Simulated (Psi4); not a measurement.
# revPBE/cc-pVTZ run of HCN (hydrogen cyanide)

Aim: the vertical ionisation energy of HCN (hydrogen cyanide) at revPBE/cc-pVTZ, from 2 runs. 

The calculation is run with Psi4 1.11.

1 further run of the same task is left out (set aside as unsound or not needed).

**What was measured.**

NIST CCCBDB quotes, for the gas: vertical ionisation energy 13.61 eV; dipole moment 2.98 D.

The runs below are set against these values where they give the same quantity.

**1. Starting point**

HCN has 3 atoms, charge 0, and is taken as a singlet. As SMILES, `C#N`. The coordinates come from a PBE0-D4/def2-TZVP relaxation.

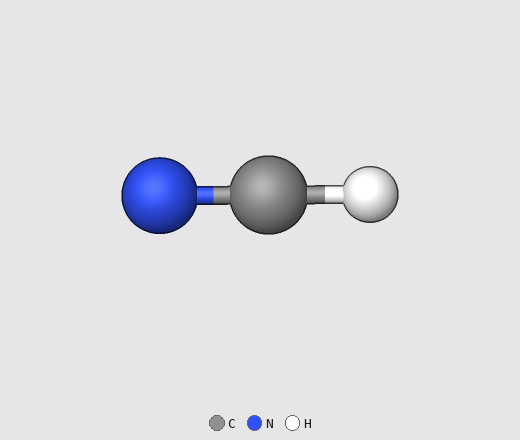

The structure, seen from a chosen angle (carbon grey, nitrogen blue, hydrogen white).

**2. Energy and gradient at revPBE/cc-pVTZ**

The input, calc.in:

```
memory 1600 MB

molecule m {
  C     -0.005600    -0.024400    -0.005600
  N      0.252000     1.061000     0.255200
  H     -0.246400    -1.036600    -0.249500
  symmetry c1
}

set basis cc-pVTZ
set puream true
set e_convergence 1e-09
set d_convergence 1e-08
set scf_type pk
set dft_radial_points 99
set dft_spherical_points 590

e, wfn = gradient("revpbe", return_wfn=True)
oeprop(wfn, "MULLIKEN_CHARGES", "QUADRUPOLE", "WIBERG_LOWDIN_INDICES", title="REVPBE")
print_variables()
```

Run with:

```bash
$ psi4 -i calc.in -o calc.out -n 1
```

calc.out:

```text
[...]
  Running in c1 symmetry.
[...]
  Nuclear repulsion =   24.044168574042338
[...]
  Multiplicity = 1
[...]
  Nalpha       = 7
  Nbeta        = 7
[...]
    Number of basis functions: 74
[...]
   @RKS iter   1:   -93.25522561503112   -3.24294e-01   8.56261e-03 DIIS/ADIIS
[...]
   @RKS iter  10:   -93.43521892002636   -3.18323e-12   2.90387e-09 DIIS
[...]
    Orbital Energies [Eh]
    ---------------------
    Doubly Occupied:
       1A    -14.016356     2A     -9.945081     3A     -0.845866
       4A     -0.552460     5A     -0.330257     6A     -0.327959
       7A     -0.327958
[...]
  @RKS Final Energy:   -93.43521892002636
   => Energetics <=
    Nuclear Repulsion Energy =             24.0441685740423381
    One-Electron Energy =                -173.1655508562854493
    Two-Electron Energy =                  68.2761541389117781
    DFT Exchange-Correlation Energy =     -12.5899907766950250
    Empirical Dispersion Energy =           0.0000000000000000
    VV10 Nonlocal Energy =                  0.0000000000000000
    Total Energy =                        -93.4352189200263581
[...]
  -Total Gradient:
     Atom            X                  Y                   Z
    ------   -----------------  -----------------  -----------------
       1       -0.010513874946     0.031118966728    -0.000000000000
       2        0.011860767895    -0.035190012044     0.000000000000
       3       -0.001347332363     0.004072370927     0.000000000000
[...]
 Multipole Moments:
 ------------------------------------------------------------------------------------
     Multipole            Electronic (a.u.)      Nuclear  (a.u.)        Total (a.u.)
 ------------------------------------------------------------------------------------
 L = 1.  Multiply by 2.5417464519 to convert [e a0] to [Debye]
 Dipole X            :         -0.1273179            0.4862543            0.3589364
 Dipole Y            :          0.3773749           -1.4432382           -1.0658634
 Dipole Z            :         -0.0000000            0.0000000           -0.0000000
 Magnitude           :                                                    1.1246778
 L = 2.  Multiply by 1.3450342976 to convert [e a0^2] to [Debye ang]
 Quadrupole XX       :        -10.9923476            2.5163063           -8.4760413
 Quadrupole XY       :          6.9871583           -7.4761819           -0.4890236
[...]
  Mulliken Charges: (a.u.)
   Center  Symbol    Alpha    Beta     Spin     Total
       1     C     3.04336  3.04336  0.00000 -0.08672
       2     N     3.52307  3.52307  0.00000 -0.04615
       3     H     0.43356  0.43356  0.00000  0.13287
   Total alpha =  7.00000, Total beta =  7.00000, Total charge = -0.00000
  Wiberg Bond Indices using Orthogonal Lowdin Orbitals:
[...]
```

It took 19 s on 1 thread of Intel Xeon Platinum 8259CL at 2.50GHz (Skylake/Cascade Lake), shared host; peak memory 0.63 GiB.

**3. The doublet cation**

The input, calc.dat:

```
memory 1600 MB

molecule geom {
  1 2
  C     -0.005600    -0.024400    -0.005600
  N      0.252000     1.061000     0.255200
  H     -0.246400    -1.036600    -0.249500
  units angstrom
  symmetry c1
  no_reorient
  no_com
}

set reference uks
set puream true
set e_convergence 1e-09
set d_convergence 1e-08
set scf_type pk
set dft_radial_points 99
set dft_spherical_points 590
set maxiter 100

energy_value, wavefunction = gradient("revpbe/cc-pVTZ", return_wfn=True)
oeprop(wavefunction, "MAYER_INDICES", "QUADRUPOLE", "WIBERG_LOWDIN_INDICES", title="REVPBE")
```

Run with:

```bash
$ psi4 -n 1 calc.dat calc.out
```

calc.out, shortened:

```text
[...]
  Running in c1 symmetry.
[...]
  Nuclear repulsion =   24.044168574042335
[...]
  Multiplicity = 2
[...]
  Nalpha       = 7
  Nbeta        = 6
[...]
    Number of basis functions: 74
[...]
   @UKS iter   1:   -92.89864186989499    3.22899e-02   4.04356e-03 ADIIS/DIIS
[...]
   @UKS iter  16:   -92.93210340083951    1.76215e-12   4.74593e-09 DIIS
[...]
   @S^2 Observed:                7.520894078E-01
[...]
  @UKS Final Energy:   -92.93210340083951
   => Energetics <=
    Nuclear Repulsion Energy =             24.0441685740423345
    One-Electron Energy =                -167.4694964232811287
    Two-Electron Energy =                  62.7665393884983231
    DFT Exchange-Correlation Energy =     -12.2733149400990555
    Empirical Dispersion Energy =           0.0000000000000000
    VV10 Nonlocal Energy =                  0.0000000000000000
    Total Energy =                        -92.9321034008395088
[...]
  -Total Gradient:
     Atom            X                  Y                   Z
    ------   -----------------  -----------------  -----------------
       1        0.034080468136     0.143268090824     0.034518705445
       2       -0.038626517641    -0.162571593960    -0.039114530256
       3        0.004546295060     0.019304552632     0.004596072747
[...]
 Multipole Moments:
 ------------------------------------------------------------------------------------
     Multipole            Electronic (a.u.)      Nuclear  (a.u.)        Total (a.u.)
 ------------------------------------------------------------------------------------
 L = 1.  Multiply by 2.5417464519 to convert [e a0] to [Debye]
 Dipole X            :         -2.8777973            2.8043536           -0.0734437
 Dipole Y            :        -12.1079462           11.7994499           -0.3084962
 Dipole Z            :         -2.9151616            2.8408253           -0.0743363
 Magnitude           :                                                    0.3257143
 L = 2.  Multiply by 1.3450342976 to convert [e a0^2] to [Debye ang]
 Quadrupole XX       :         -8.4259997            1.8049202           -6.6210795
 Quadrupole XY       :         -7.3591173            7.5986620            0.2395447
[...]
```

It took 31 s on 1 thread of Intel Xeon Platinum 8259CL at 2.50GHz (Skylake/Cascade Lake), shared host; peak memory 0.64 GiB.

**4. Summary of results**

At revPBE/cc-pVTZ:

| quantity | value |
| --- | --- |
| singlet HCN: total energy | -93.43522 Eh |
| singlet HCN: dipole moment | 2.86 D |
| singlet HCN: HOMO energy | -8.92 eV |
| singlet HCN: LUMO energy | -0.67 eV |
| singlet HCN: HOMO–LUMO gap | 8.25 eV |
| singlet HCN: largest force on an atom | 1.910 eV/Å |
| doublet cation: total energy | -92.93210 Eh |
| doublet cation: HOMO energy (highest over α and β) | -18.86 eV |
| doublet cation: LUMO energy (lowest over α and β) | -18.42 eV |
| doublet cation: ⟨S²⟩ | 0.752 |
| doublet cation: largest force on an atom | 8.825 eV/Å |
| vertical ionisation energy (to the doublet cation) | 13.690 eV |

**Reading.** Removing an electron at fixed nuclei costs 13.69 eV (316 kcal/mol). The largest force (singlet HCN) is 1.91 eV/Å: the shape isn't a stationary point for this species at this level. The negative HOMO energy of the first species, 8.92 eV, lies 4.77 eV below that difference. The measured vertical value is 13.61 eV (NIST CCCBDB): this level is 0.08 eV (0.6 %) too high. Mulliken charges (singlet HCN) run from -0.09 on C1 to +0.13 on H3. At revPBE/cc-pVTZ: The measured dipole moment is 2.98 D (NIST CCCBDB); the computed value is 0.12 D (4 %) too low.
